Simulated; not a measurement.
# NaLaS₂: electrons along c and perpendicular to it

NaLaS₂ in the tetragonal space group P4/mmm, with a = 4.105 Å and c = 5.564 Å. The plot compares the c axis with directions perpendicular to it, at 300 K. The bands were computed in the unnamed code with LDA on 14 × 14 × 10 k-points. The Boltzmann equation is solved for rigid bands with a constant relaxation time τ.

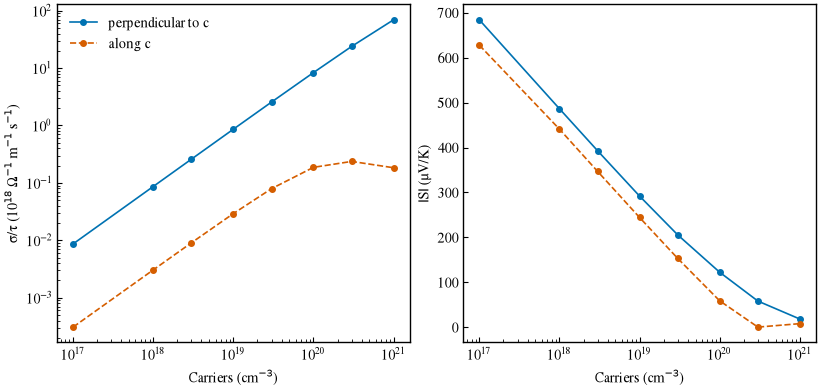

At 10²⁰ electrons per cm³ σ/τ is 45 times as large perpendicular to c as along it, while |S| differs by 64 µV/K (122 perpendicular to c, 59 along it). The ratio is that of σ/τ; a relaxation time that depends on direction would change it. Whether NaLaS₂ takes this structure at room conditions isn't tested here.

Wall times in the study that this comes from, which may hold more runs than are used here (unnamed code, LDA, NaLaS2, 4 atoms, cutoff 420 eV), all on 2 threads of Arm Neoverse V2, shared host:

| run | k-mesh | dense mesh | runs | wall time |
| --- | --- | --- | --- | --- |
| SCF | 4×4×4 | – | 1 | 1 s |
| cell relaxation | 6×6×6 | – | 1 | 10 s |
| cell relaxation | 10×10×6 | – | 3 | 13 to 22 s each |
| SCF, dense-mesh levels and bands, from a saved state | 10×10×6 | 14×14×10 | 1 | 10 s |
| SCF and states at listed k-points, from a saved state | 10×10×6 | – | 1 | 7.5 s |
